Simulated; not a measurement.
# Sn(CF3)H3 (CH₃F₃Sn): a spread of methods and bases

Aim: run Sn(CF3)H3 (CH₃F₃Sn) under a spread of inputs, and see what each costs and gives.

Method: the settings change from run to run; program: unnamed code, Gaussian basis.

1 further run of the same task is left out (it didn't finish). Runs told in other sessions of the task aren't counted.

### Step 1. The geometry

The structure was relaxed beforehand with PBE0-D4/def2-SVP. Sn takes a core potential in def2 sets; no spin-orbit term is included.

8 atoms, charge 0, spin multiplicity 1.

Atoms are counted from 1 here; the program's logs count them from 0.

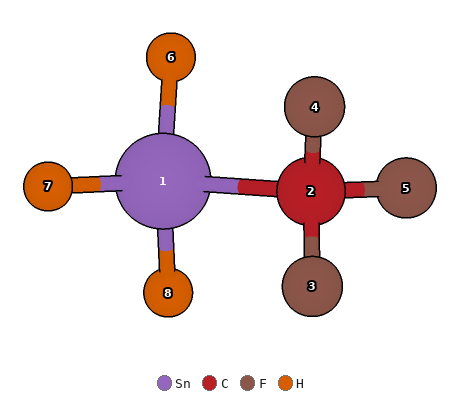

The geometry (tin purple, carbon red, fluorine brown, hydrogen orange); atoms are numbered from 1 in the order of the file.

### Step 2. wB97/def2-TZVPP

This run has finite nuclei.

Contents of in.yaml:

```yaml
crystal:
  periodic: [false, false, false]
  atoms:
    - {symbol: Sn, position_ang: [-0.002621, 0.003437, -1.097357]}
    - {symbol: C, position_ang: [0.002707, -0.003469, 1.104701]}
    - {symbol: F, position_ang: [-1.239608, 0.057547, 1.603119]}
    - {symbol: F, position_ang: [0.679548, 1.040432, 1.602396]}
    - {symbol: F, position_ang: [0.571131, -1.113078, 1.595834]}
    - {symbol: H, position_ang: [1.624169, -0.075793, -1.606581]}
    - {symbol: H, position_ang: [-0.747632, 1.455203, -1.596761]}
    - {symbol: H, position_ang: [-0.887694, -1.364290, -1.605351]}
basis:
  gaussian: {orbitals: def2-TZVPP, nuclear_model: gaussian}
hamiltonian: {xc: {name: wB97}}
```

The run is started by

```sh
$ dft run in.yaml --threads 4 --pin off --events-out ev --progress --plain --max-ram 3916MiB
```

Log:

```text
Functional definition: wB97
  name "wB97"
  cite "Chai & Head-Gordon, J. Chem. Phys. 128, 084106 (2008) doi:10.1063/1.2834918"
  cite "Becke, J. Chem. Phys. 107, 8554 (1997) doi:10.1063/1.475007"
  parameter omega = 0.4/bohr
  parameter cx1 = 1.13116
  parameter cx2 = -2.74915
  parameter cx3 = 12.0900
  parameter cx4 = -5.71642
  parameter css1 = -2.55352
  parameter css2 = 11.8926
  parameter css3 = -26.9452
  parameter css4 = 17.0927
  parameter cos1 = 3.99051
  parameter cos2 = -17.0066
  parameter cos3 = 1.07292
  parameter cos4 = 8.88211
  # The coefficients of nought are those of the uniform gas.
  exchange = spin_sum(e_x_unif_sr(omega)*poly(b97_u_x, 1, cx1, cx2, cx3, cx4)) + exact_x_lr(omega)
  correlation = spin_sum(e_c_pw_same_spin*poly(b97_u_same, 1, css1, css2, css3, css4))
      + integral(e_c_pw_opposite_spin*poly(b97_u_opposite, 1, cos1, cos2, cos3, cos4))
1213 factors; their error is unknown
366 factors; integrals over basis functions are off by at most 2.4e-5 eV
mean field evaluation 1: about -15068.1539 eV, gradient 4.4e1 eV
mean field evaluation 2: about -15068.3715 eV, gradient 4.8e1 eV
mean field evaluation 4: about -15071.1274 eV, gradient 9.7e-1 eV
mean field evaluation 8: about -15071.1054 eV, gradient 3.8e-1 eV
mean field evaluation 16: about -15071.1055 eV, gradient 2.6e-5 eV
mean field -15071.10554503 eV, -553.8529132175 hartree, gradient 2.6e-5 eV, S^2 0.000000; 0 other end points of the search recorded, 0 dependent functions left out
reference -15071.10553357 eV, -553.8529127965 hartree; 29, 29 occupied and 187, 187 virtual orbitals, 1213 factors
Total energy: -15071.10553357 eV, -553.8529127965 hartree
```

It took 3.6 s on 4 threads of AMD EPYC 7B13, shared host.

### Step 3. BHLYP/def2-TZVPP

This run has multiplicity 3, finite nuclei, D3(BJ) with three-body dispersion.

in.yaml, as its differences from that of step 2:

```diff
@@ -13,2 +13,3 @@
   gaussian: {orbitals: def2-TZVPP, nuclear_model: gaussian}
-hamiltonian: {xc: {name: wB97}}
+magnetization: {spin_polarized: true, initial_magnetization: 2}
+hamiltonian: {xc: {name: BHLYP}, dispersion: d3bjatm}
```

Same command.

Log:

```text
Functional definition: BHLYP
  name "BHLYP"
  cite "Becke, J. Chem. Phys. 98, 1372 (1993) doi:10.1063/1.464304"
  cite "Becke, Phys. Rev. A 38, 3098 (1988) doi:10.1103/PhysRevA.38.3098"
  cite "Lee, Yang & Parr, Phys. Rev. B 37, 785 (1988) doi:10.1103/PhysRevB.37.785"
  parameter a = 0.5
  exchange = (1 - a)*b88_x + a*exact_x
  correlation = lyp_c
1407 factors; their error is unknown
mean field evaluation 1: about -15056.3300 eV, gradient 2.5e1 eV
mean field evaluation 2: about -15056.1527 eV, gradient 2.9e1 eV
mean field evaluation 4: about -15058.6697 eV, gradient 8.3e-1 eV
mean field evaluation 8: about -15058.7068 eV, gradient 1.5e-1 eV
mean field evaluation 16: about -15058.9422 eV, gradient 3.9e-3 eV
mean field evaluation 32: about -15058.7562 eV, gradient 2.5e0 eV
mean field -15058.94224287 eV, -553.4059201080 hartree, gradient 2.5e-5 eV, S^2 2.004173; 4 other end points of the search recorded, 0 dependent functions left out
reference -15058.94243875 eV, -553.4059273062 hartree; 30, 28 occupied and 186, 188 virtual orbitals, 1407 factors
Total energy: -15059.14673366 eV, -553.4134350058 hartree
```

Run time: 6 s. Hardware: 4 threads of AMD EPYC 7B13, shared host; peak memory 0.76 GiB.

⟨S²⟩ 2.004.

### Step 4. rPW86-PBE/def2-TZVP

Set apart from the defaults: charge +1, multiplicity 2, D3(BJ) with three-body dispersion.

in.yaml, as its differences from that of step 3:

```diff
@@ -12,4 +12,6 @@
 basis:
-  gaussian: {orbitals: def2-TZVPP, nuclear_model: gaussian}
-magnetization: {spin_polarized: true, initial_magnetization: 2}
-hamiltonian: {xc: {name: BHLYP}, dispersion: d3bjatm}
+  gaussian: {orbitals: def2-TZVP}
+total_charge: 1
+magnetization: {spin_polarized: true, initial_magnetization: 1}
+hamiltonian: {xc: {name: rPW86-PBE}, dispersion: d3bjatm}
+scf: {omitted_lower_state_checks: [starts]}
```

Same command.

Log:

```text
Functional definition: rPW86-PBE
  name "rPW86-PBE"
  cite "Murray, Lee & Langreth, J. Chem. Theory Comput. 5, 2754 (2009) doi:10.1021/ct900365q"
  cite "Perdew, Burke & Ernzerhof, Phys. Rev. Lett. 77, 3865 (1996) doi:10.1103/PhysRevLett.77.3865"
  parent pbe
  exchange = rpw86_x
  correlation = pbe_c
these checks for a lower state are left out or cut short: starts
1168 factors; their error is unknown
mean field evaluation 1: about -15067.6925 eV, gradient 6.4e1 eV
mean field evaluation 2: about -14761.0803 eV, gradient 2.5e2 eV
mean field evaluation 4: about -15077.9967 eV, gradient 2.5e1 eV
mean field evaluation 8: about -15081.5913 eV, gradient 3.4e0 eV
mean field evaluation 16: about -15081.6630 eV, gradient 2.1e-1 eV
mean field -15081.66308604 eV, -554.2408956937 hartree, gradient 1.0e-5 eV, S^2 0.751650; 0 other end points of the search recorded, 0 dependent functions left out
reference -15081.66319487 eV, -554.2408996930 hartree; 29, 28 occupied and 163, 164 virtual orbitals, 1168 factors
Total energy: -15081.79597415 eV, -554.2457792417 hartree
Checks for a lower state left out: starts
```

It took 5.5 s on 4 threads of AMD EPYC 7B13, shared host.

⟨S²⟩ 0.752.

### Step 5. The runs in one table

| level | charge | multiplicity | geometry | functions | energy (eV) | time |
| --- | --- | --- | --- | --- | --- | --- |
| wB97/def2-TZVPP | 0 | 1 | relaxed | 216 | -15071.106 | 3.6 s |
| BHLYP/def2-TZVPP | 0 | 3 | relaxed | 216 | -15059.147 | 6 s |
| rPW86-PBE/def2-TZVP | 1 | 2 | relaxed | 192 | -15081.796 | 5.5 s |

### Step 6. Results

```
quantity                   value
    runs                       3
quickest  wB97/def2-TZVPP, 3.6 s
 slowest   BHLYP/def2-TZVPP, 6 s
```

What this shows: The runs differ in state or geometry as well as level, so their energies can't be set against each other. The times lie within a factor of two.
